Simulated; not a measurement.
# H2S (singlet): one geometry, many settings at angle H2–S1–H3 = 180.0°

What do other methods and options give for H2S (singlet) at this geometry, and how long do they take?

Program: an electronic-structure code, Gaussian basis. Level of theory: the settings change from run to run. These are calculated values, not measurements.

14 further runs of the same task are left out: 11 that didn't finish, 3 set aside as unsound or not needed. Runs told in other sessions of the task aren't counted.

## Step 1: The system

The geometry derives from a PBE0/def2-TZVP stationary point (not a proven minimum). One angle is set to the value named; bond lengths are kept.

3 atoms, charge 0, spin multiplicity 1.

Atoms are counted from 1 here; the program's logs count them from 0.

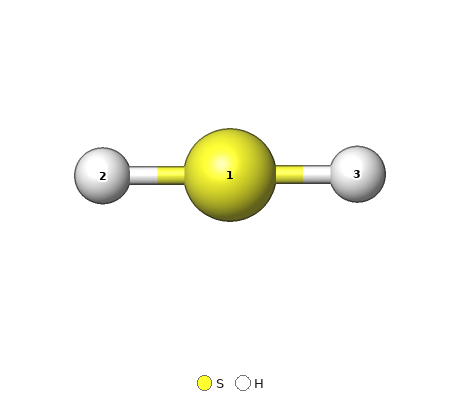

The geometry (sulfur yellow, hydrogen white); atoms are numbered from 1 in the order of the file.

As a file:

```xyz
3

S     0.00000    0.00000    0.00000
H     0.00000    0.00000    1.34119
H     0.00000    0.00000   -1.34119
```

## Step 2: MRCISD+Q(relaxed)(8,5)/cc-pVDZ

The input, in.yaml:

```yaml
crystal:
  periodic: [false, false, false]
  atoms:
    - {symbol: S, position_ang: [0.000000, 0.000000, 0.000000]}
    - {symbol: H, position_ang: [0.000000, 0.000000, 1.341194]}
    - {symbol: H, position_ang: [0.000000, 0.000000, -1.341194]}
basis:
  gaussian: {orbitals: cc-pVDZ}
correlation: {method: fic_mrcisd_q_relaxed, electrons: valence, active_space: {window: {electrons: 8, orbitals: 5}, states: [{multiplicity: 1, weights: [1, 1, 1, 1]}]}}
```

The run is started by

```console
$ dft run in.yaml --threads 1 --pin off --events-out ev --progress --plain --max-ram 2393MiB
```

Log, cut to the lines that bear on the results:

```text
Functional definition: HF
  name "HF"
  cite "Fock, Z. Phys. 61, 126 (1930) doi:10.1007/BF01340294"
  parent pbe
[...]
497 factors; integrals over basis functions are off by at most 9.8e-8 eV
[...]
mean field -10845.54227045 eV, -398.5663270663 hartree, gradient 3.1e-6 eV, S^2 0.000000; 0 other end points of the search recorded, 0 dependent functions left out
reference -10845.54227045 eV, -398.5663270663 hartree; 9, 9 occupied and 19, 19 virtual orbitals, 497 factors
state -10845.79787869 eV, -398.5757204958 hartree
state -10842.74366120 eV, -398.4634800736 hartree
state -10842.74366120 eV, -398.4634800736 hartree
state -10837.93380736 eV, -398.2867212050 hartree
contracted CI cycle   1: correlation 0.00000000 eV, 0.0000000000 hartree, residual 1.69e1 eV
contracted CI cycle   2: correlation -4.27387882 eV, -0.1570621497 hartree, residual 2.99e0 eV
contracted CI cycle   3: correlation -4.43265219 eV, -0.1628969635 hartree, residual 7.10e-1 eV
contracted CI cycle   4: correlation -4.44096083 eV, -0.1632023005 hartree, residual 2.43e-1 eV
contracted CI cycle   5: correlation -4.44206358 eV, -0.1632428255 hartree, residual 7.03e-2 eV
contracted CI cycle   6: correlation -4.44214494 eV, -0.1632458157 hartree, residual 1.80e-2 eV
contracted CI cycle   7: correlation -4.44215006 eV, -0.1632460036 hartree, residual 4.32e-3 eV
contracted CI cycle   8: correlation -4.44215043 eV, -0.1632460174 hartree, residual 1.45e-3 eV
[...]
contracted CI cycle   1: correlation 0.00000000 eV, 0.0000000000 hartree, residual 1.70e1 eV
contracted CI cycle   2: correlation -4.52479112 eV, -0.1662830067 hartree, residual 2.90e0 eV
contracted CI cycle   3: correlation -4.68231478 eV, -0.1720718946 hartree, residual 6.04e-1 eV
contracted CI cycle   4: correlation -4.68991825 eV, -0.1723513168 hartree, residual 1.85e-1 eV
contracted CI cycle   5: correlation -4.69060429 eV, -0.1723765281 hartree, residual 5.94e-2 eV
contracted CI cycle   6: correlation -4.69067178 eV, -0.1723790085 hartree, residual 1.32e-2 eV
contracted CI cycle   7: correlation -4.69067472 eV, -0.1723791164 hartree, residual 3.34e-3 eV
contracted CI cycle   8: correlation -4.69067491 eV, -0.1723791234 hartree, residual 8.53e-4 eV
contracted CI cycle   1: correlation 0.00000000 eV, 0.0000000000 hartree, residual 1.70e1 eV
contracted CI cycle   2: correlation -4.52479112 eV, -0.1662830067 hartree, residual 2.90e0 eV
contracted CI cycle   3: correlation -4.68231478 eV, -0.1720718946 hartree, residual 6.04e-1 eV
contracted CI cycle   4: correlation -4.68991825 eV, -0.1723513168 hartree, residual 1.85e-1 eV
contracted CI cycle   5: correlation -4.69060429 eV, -0.1723765281 hartree, residual 5.94e-2 eV
contracted CI cycle   6: correlation -4.69067178 eV, -0.1723790085 hartree, residual 1.32e-2 eV
contracted CI cycle   7: correlation -4.69067472 eV, -0.1723791164 hartree, residual 3.34e-3 eV
contracted CI cycle   8: correlation -4.69067491 eV, -0.1723791234 hartree, residual 8.53e-4 eV
state -10837.93380736 eV, -398.2867212050 hartree; corrected -10843.06454606 eV, -398.4752723746 hartree
Total energy: -10847.23805312 eV, -398.6286459300 hartree
```

Run time: 0.81 s. Hardware: 1 thread of INTEL XEON PLATINUM 8581C at 2.10GHz, shared host.

From the report: 7 determinants; active occupations (of the averaged states) 2.00, 1.99, 1.50, 1.50, 1.02.

## Step 3: CCSD on RHF/cc-pVDZ

The input, in.yaml:

```yaml
crystal:
  periodic: [false, false, false]
  atoms:
    - {symbol: S, position_ang: [0.000000, 0.000000, 0.000000]}
    - {symbol: H, position_ang: [0.000000, 0.000000, 1.341194]}
    - {symbol: H, position_ang: [0.000000, 0.000000, -1.341194]}
basis:
  gaussian: {orbitals: cc-pVDZ}
magnetization: {spin_polarized: false}
correlation: {method: ccsd, electrons: outside_noble_gas}
accuracy: high
```

The command is unchanged.

Log, cut to the lines that bear on the results:

```text
Functional definition: HF
  name "HF"
  cite "Fock, Z. Phys. 61, 126 (1930) doi:10.1007/BF01340294"
  parent pbe
[...]
526 factors; integrals over basis functions are off by at most 3.6e-9 eV
[...]
mean field -10845.54227044 eV, -398.5663270662 hartree, gradient 3.2e-8 eV, S^2 0.000000; 0 other end points of the search recorded, 0 dependent functions left out
5 core orbitals not correlated: weight in the atoms' cores, before any rotation towards them, 1.000 or more for the frozen orbitals, at most 0.000 for the correlated occupied ones
reference -10845.54227044 eV, -398.5663270662 hartree; 4, 4 occupied and 19, 19 virtual orbitals, 526 factors
second order -4.27590268 eV of doubles, -0.00000000 eV of singles
cycle   1  -4.70353353 eV  change   -4.3e-1 eV  update   4.9e-2
[...]
cycle  19  -4.88753717 eV  change   1.7e-10 eV  update  1.9e-10
Total energy: -10850.42980761 eV, -398.7459407442 hartree
```

Wall time 0.3 s (1 thread of INTEL XEON PLATINUM 8581C at 2.10GHz, shared host).

From the report: correlation -4.8875 eV; T1 0.010; largest double amplitude 0.08.

## Step 4: CCSD on RHF/6-31G

Edit in.yaml of step 3 so:

```diff
@@ -7,5 +7,5 @@
 basis:
-  gaussian: {orbitals: cc-pVDZ}
+  gaussian: {orbitals: 6-31G}
 magnetization: {spin_polarized: false}
 correlation: {method: ccsd, electrons: outside_noble_gas}
-accuracy: high
+scf: {lower_state_search: full}
```

Same command.

Log, cut to the lines that bear on the results:

```text
Functional definition: HF
  name "HF"
  cite "Fock, Z. Phys. 61, 126 (1930) doi:10.1007/BF01340294"
  parent pbe
[...]
204 factors; integrals over basis functions are off by at most 2.6e-4 eV
[...]
mean field -10844.30158722 eV, -398.5207327988 hartree, gradient 4.8e-7 eV, S^2 0.000000; 0 other end points of the search recorded, 0 dependent functions left out
5 core orbitals not correlated: weight in the atoms' cores, before any rotation towards them, 1.000 or more for the frozen orbitals, at most 0.000 for the correlated occupied ones
reference -10844.30158722 eV, -398.5207327988 hartree; 4, 4 occupied and 8, 8 virtual orbitals, 204 factors
second order -1.52672636 eV of doubles, -0.00000000 eV of singles
cycle   1  -1.79225995 eV  change   -2.7e-1 eV  update   4.3e-2
[...]
cycle   8  -1.92620863 eV  change    1.6e-6 eV  update   2.7e-6
Total energy: -10846.22779585 eV, -398.5915196602 hartree
```

Run time: 0.15 s. Hardware: 1 thread of INTEL XEON PLATINUM 8581C at 2.10GHz, shared host.

From the report: correlation -1.9262 eV; T1 0.007; largest double amplitude 0.10.

## Step 5: MRCISD+Q(2,5)/cc-pVDZ

The input, in.yaml:

```yaml
crystal:
  periodic: [false, false, false]
  atoms:
    - {symbol: S, position_ang: [0.000000, 0.000000, 0.000000]}
    - {symbol: H, position_ang: [0.000000, 0.000000, 1.341194]}
    - {symbol: H, position_ang: [0.000000, 0.000000, -1.341194]}
basis:
  gaussian: {orbitals: cc-pVDZ}
correlation: {method: fic_mrcisd_q, electrons: outside_noble_gas, active_space: {window: {electrons: 2, orbitals: 5}, states: [{multiplicity: 1, weights: [0.5, 1, 1, 1]}]}}
accuracy: high
scf: {lower_state_search: light}
```

Launched as before.

Log, cut to the lines that bear on the results:

```text
Functional definition: HF
  name "HF"
  cite "Fock, Z. Phys. 61, 126 (1930) doi:10.1007/BF01340294"
  parent pbe
[...]
526 factors; integrals over basis functions are off by at most 3.6e-9 eV
[...]
mean field -10845.54227044 eV, -398.5663270662 hartree, gradient 3.2e-8 eV, S^2 0.000000; 0 other end points of the search recorded, 0 dependent functions left out
reference -10845.54227044 eV, -398.5663270662 hartree; 9, 9 occupied and 19, 19 virtual orbitals, 526 factors
state -10845.36630309 eV, -398.5598603852 hartree
state -10842.72362725 eV, -398.4627438394 hartree
state -10837.80004369 eV, -398.2818054809 hartree
state -10836.79434258 eV, -398.2448466469 hartree
contracted CI cycle   1: correlation 0.00000000 eV, 0.0000000000 hartree, residual 1.71e1 eV
contracted CI cycle   2: correlation -4.53396710 eV, -0.1666202176 hartree, residual 3.49e0 eV
[...]
contracted CI cycle   7: correlation -4.56428011 eV, -0.1677342002 hartree, residual 7.49e-3 eV
contracted CI cycle   8: correlation -4.56428119 eV, -0.1677342398 hartree, residual 2.02e-3 eV
contracted CI cycle   9: correlation -4.56428126 eV, -0.1677342425 hartree, residual 5.26e-4 eV
contracted CI cycle  10: correlation -4.56428127 eV, -0.1677342427 hartree, residual 1.43e-4 eV
contracted CI cycle  11: correlation -4.56428127 eV, -0.1677342427 hartree, residual 4.21e-5 eV
contracted CI cycle  12: correlation -4.56428127 eV, -0.1677342427 hartree, residual 1.22e-5 eV
contracted CI cycle  13: correlation -4.56428127 eV, -0.1677342427 hartree, residual 3.29e-6 eV
contracted CI cycle  14: correlation -4.56428127 eV, -0.1677342427 hartree, residual 9.22e-7 eV
contracted CI cycle  15: correlation -4.56428127 eV, -0.1677342427 hartree, residual 2.82e-7 eV
state -10836.79434258 eV, -398.2448466469 hartree; corrected -10841.83950743 eV, -398.4302530352 hartree
Total energy: -10845.02862109 eV, -398.5474508005 hartree
```

Run time: 1.7 s. Hardware: 1 thread of INTEL XEON PLATINUM 8581C at 2.10GHz, shared host.

From the report: 9 determinants; active occupations (of the averaged states) 0.86, 0.84, 0.29, 0.00, 0.00.

## Step 6: BCCD on UHF/6-31G

The input, in.yaml:

```yaml
crystal:
  periodic: [false, false, false]
  atoms:
    - {symbol: S, position_ang: [0.000000, 0.000000, 0.000000]}
    - {symbol: H, position_ang: [0.000000, 0.000000, 1.341194]}
    - {symbol: H, position_ang: [0.000000, 0.000000, -1.341194]}
basis:
  gaussian: {orbitals: 6-31G}
magnetization: {spin_polarized: true, initial_magnetization: 0}
correlation: {method: bccd, electrons: valence, diis_vectors: 4}
```

Launched as before.

Log, cut to the lines that bear on the results:

```text
Functional definition: HF
  name "HF"
  cite "Fock, Z. Phys. 61, 126 (1930) doi:10.1007/BF01340294"
  parent pbe
[...]
204 factors; integrals over basis functions are off by at most 2.6e-4 eV
[...]
mean field -10844.30158722 eV, -398.5207327988 hartree, gradient 8.8e-6 eV, S^2 0.000000; 3 other end points of the search recorded, 0 dependent functions left out
determinant -10844.30158722 eV, -398.5207327988 hartree, with singles and doubles -10846.22784234 eV, -398.5915213686 hartree
determinant -10842.31745234 eV, -398.4478171866 hartree, with singles and doubles -10843.87684600 eV, -398.5051238467 hartree
5 core orbitals not correlated: weight in the atoms' cores, before any rotation towards them, 1.000 or more for the frozen orbitals, at most 0.000 for the correlated occupied ones
reference -10844.30158722 eV, -398.5207327988 hartree; 4, 4 occupied and 8, 8 virtual orbitals, 204 factors
second order -1.52672630 eV of doubles, -0.00000000 eV of singles
cycle   1  -1.92588455 eV  change    3.7e-4 eV  update   3.7e-3
[...]
cycle   6  -1.92396253 eV  change   -2.0e-6 eV  update   1.6e-6
Total energy: -10846.22554975 eV, -398.5914371177 hartree
```

Run time: 0.3 s. Hardware: 1 thread of INTEL XEON PLATINUM 8581C at 2.10GHz, shared host.

From the report: ⟨S²⟩ of the determinant 0.000 (pure singlet: 0.00); correlation -1.9240 eV; largest double amplitude 0.10.

## Step 7: BCCD on RHF/def2-SVP

Edit in.yaml of step 6 so:

```diff
@@ -7,4 +7,5 @@
 basis:
-  gaussian: {orbitals: 6-31G}
-magnetization: {spin_polarized: true, initial_magnetization: 0}
+  gaussian: {orbitals: def2-SVP}
+magnetization: {spin_polarized: false}
 correlation: {method: bccd, electrons: valence, diis_vectors: 4}
+scf: {lower_state_search: full}
```

Launched as before.

Log, cut to the lines that bear on the results:

```text
Functional definition: HF
  name "HF"
  cite "Fock, Z. Phys. 61, 126 (1930) doi:10.1007/BF01340294"
  parent pbe
[...]
268 factors; integrals over basis functions are off by at most 6.4e-4 eV
[...]
mean field -10841.98719049 eV, -398.4356802875 hartree, gradient 2.4e-6 eV, S^2 0.000000; 0 other end points of the search recorded, 0 dependent functions left out; unrestricted orbitals would lower it
[...]
5 core orbitals not correlated: weight in the atoms' cores, before any rotation towards them, 1.000 or more for the frozen orbitals, at most 0.000 for the correlated occupied ones
reference -10841.98719049 eV, -398.4356802875 hartree; 4, 4 occupied and 19, 19 virtual orbitals, 268 factors
second order -4.18504453 eV of doubles, -0.00000000 eV of singles
cycle   1  -4.62482005 eV  change   -4.4e-1 eV  update   5.0e-2
[...]
cycle   9  -4.80887276 eV  change    3.8e-6 eV  update   3.5e-6
Total energy: -10846.79606325 eV, -398.6124031021 hartree
```

Run time: 0.18 s. Hardware: 1 thread of INTEL XEON PLATINUM 8581C at 2.10GHz, shared host.

From the report: correlation -4.8089 eV; largest double amplitude 0.08.

## Step 8: NEVPT2(2,6)/def2-SVPD

The input, in.yaml:

```yaml
crystal:
  periodic: [false, false, false]
  atoms:
    - {symbol: S, position_ang: [0.000000, 0.000000, 0.000000]}
    - {symbol: H, position_ang: [0.000000, 0.000000, 1.341194]}
    - {symbol: H, position_ang: [0.000000, 0.000000, -1.341194]}
basis:
  gaussian: {orbitals: def2-SVPD}
correlation: {method: sc_nevpt2, electrons: valence, active_space: {window: {electrons: 2, orbitals: 6}}}
```

Same command.

Log:

```text
Functional definition: HF
  name "HF"
  cite "Fock, Z. Phys. 61, 126 (1930) doi:10.1007/BF01340294"
  parent pbe
  exchange = exact_x
  correlation = 0
411 factors; integrals over basis functions are off by at most 5.5e-4 eV
mean field evaluation 1: about -10841.8977 eV, gradient 1.2e1 eV
mean field evaluation 2: about -10841.8971 eV, gradient 1.2e1 eV
mean field evaluation 4: about -10842.3329 eV, gradient 6.2e-1 eV
mean field evaluation 8: about -10842.3345 eV, gradient 4.2e-5 eV
mean field -10842.33447955 eV, -398.4484429251 hartree, gradient 1.6e-6 eV, S^2 0.000000; 0 other end points of the search recorded, 0 dependent functions left out; unrestricted orbitals would lower it
reference -10842.33447955 eV, -398.4484429251 hartree; 9, 9 occupied and 34, 34 virtual orbitals, 411 factors
state -10843.01399919 eV, -398.4734148115 hartree
state -10843.01399919 eV, -398.4734148115 hartree; corrected -10847.07866613 eV, -398.6227885662 hartree
Total energy: -10847.07866613 eV, -398.6227885662 hartree
```

It took 1.8 s on 1 thread of INTEL XEON PLATINUM 8581C at 2.10GHz, shared host.

From the report: 14 determinants; active occupations 1.95, 0.03, 0.01, 0.00, 0.00, 0.00.

## Step 9: HF/cc-pVDZ

The input, in.yaml:

```yaml
crystal:
  periodic: [false, false, false]
  atoms:
    - {symbol: S, position_ang: [0.000000, 0.000000, 0.000000]}
    - {symbol: H, position_ang: [0.000000, 0.000000, 1.341194]}
    - {symbol: H, position_ang: [0.000000, 0.000000, -1.341194]}
basis:
  gaussian: {orbitals: cc-pVDZ, fitting: {mean_field: def2-universal-jkfit}}
magnetization: {spin_polarized: true, initial_magnetization: 0}
hamiltonian: {xc: hf}
output: {forces: true, orbitals: {seedname: orbitals}}
```

Launched as before.

Log, cut to the lines that bear on the results:

```text
Functional definition: HF
  name "HF"
  cite "Fock, Z. Phys. 61, 126 (1930) doi:10.1007/BF01340294"
  parent pbe
[...]
164 factors; integrals over basis functions are off by at most 3.5e-1 eV
[...]
mean field -10845.54169648 eV, -398.5663059735 hartree, gradient 5.4e-6 eV, S^2 0.000000; 0 other end points of the search recorded, 0 dependent functions left out
[...]
reference -10845.54169648 eV, -398.5663059735 hartree; 9, 9 occupied and 19, 19 virtual orbitals, 164 factors
Total energy: -10845.54169648 eV, -398.5663059735 hartree
Atom 0 at     0.000000     0.000000     0.000000 Å, force     0.000000     0.000000     0.000000 eV/Å
Atom 1 at     0.000000     0.000000     1.341194 Å, force    -0.000000     0.000000    -0.755366 eV/Å
Atom 2 at     0.000000     0.000000    -1.341194 Å, force    -0.000000    -0.000000     0.755366 eV/Å
Dipole moment:     0.000000    -0.000000     0.000000 e Å
```

It took 0.12 s on 1 thread of INTEL XEON PLATINUM 8581C at 2.10GHz, shared host.

From the report: ⟨S²⟩ of the determinant 0.000 (pure singlet: 0.00).

## Step 10: NEVPT4(SD)(2,6)/cc-pVDZ

The input, in.yaml:

```yaml
crystal:
  periodic: [false, false, false]
  atoms:
    - {symbol: S, position_ang: [0.000000, 0.000000, 0.000000]}
    - {symbol: H, position_ang: [0.000000, 0.000000, 1.341194]}
    - {symbol: H, position_ang: [0.000000, 0.000000, -1.341194]}
basis:
  gaussian: {orbitals: cc-pVDZ}
correlation: {method: fic_nevpt4_sd, electrons: valence, active_space: {window: {electrons: 2, orbitals: 6}}}
```

Launched as before.

Log:

```text
Functional definition: HF
  name "HF"
  cite "Fock, Z. Phys. 61, 126 (1930) doi:10.1007/BF01340294"
  parent pbe
  exchange = exact_x
  correlation = 0
284 factors; integrals over basis functions are off by at most 4.1e-4 eV
mean field evaluation 1: about -10845.1280 eV, gradient 1.2e1 eV
mean field evaluation 2: about -10845.1284 eV, gradient 1.2e1 eV
mean field evaluation 4: about -10845.5410 eV, gradient 5.4e-1 eV
mean field evaluation 8: about -10845.5423 eV, gradient 3.0e-4 eV
mean field -10845.54226103 eV, -398.5663267203 hartree, gradient 3.3e-6 eV, S^2 0.000000; 0 other end points of the search recorded, 0 dependent functions left out
reference -10845.54226103 eV, -398.5663267203 hartree; 9, 9 occupied and 19, 19 virtual orbitals, 284 factors
state -10846.17942114 eV, -398.5897419226 hartree
state -10846.17942114 eV, -398.5897419226 hartree; corrected -10850.45727555 eV, -398.7469501723 hartree
Total energy: -10850.45727555 eV, -398.7469501723 hartree
```

Wall time 1.3 s (1 thread of INTEL XEON PLATINUM 8581C at 2.10GHz, shared host).

From the report: 10 determinants; active occupations 1.96, 0.03, 0.00, 0.00, 0.00, 0.00.

## Step 11: All runs side by side

Where basis and cores are those of an earlier FCI/cc-pVDZ run (-10850.5571 eV), and the records show the same count of frozen orbitals and kind of state, the miss against it is given; a blank cell means that this couldn't be shown.

```csv
level,correlated,functions,energy (eV),from FCI (meV),time
"MRCISD+Q(relaxed)(8,5)/cc-pVDZ (mean of several states)",valence,28,-10847.2381,,0.81 s
CCSD on RHF/cc-pVDZ,outside noble gas,28,-10850.4298,127.3,0.3 s
CCSD on RHF/6-31G,outside noble gas,17,-10846.2278,,0.15 s
"MRCISD+Q(2,5)/cc-pVDZ (mean of several states)",outside noble gas,28,-10845.0286,,1.7 s
BCCD on UHF/6-31G,valence,17,-10846.2255,,0.3 s
BCCD on RHF/def2-SVP,valence,28,-10846.7961,,0.18 s
"NEVPT2(2,6)/def2-SVPD",valence,43,-10847.0787,,1.8 s
HF/cc-pVDZ,,28,-10845.5417,5015.4,0.12 s
"NEVPT4(SD)(2,6)/cc-pVDZ",valence,28,-10850.4573,,1.3 s
```

## Step 12: What came out

```
quantity                         value
    runs                             9
quickest            HF/cc-pVDZ, 0.12 s
 slowest  NEVPT2(2,6)/def2-SVPD, 1.8 s
```

What this shows: Total energies in different bases, with other cores or another treatment of relativity can't be set against each other. NEVPT2(2,6)/def2-SVPD took 15 times as long as HF/cc-pVDZ; the jobs differ in more than the method. Hartree-Fock, CASSCF and CASCI lack dynamic correlation by design.

Hardware used for the timed runs behind this: one thread of Intel Xeon Platinum 8581C. The machines were shared, and the program was a development build.
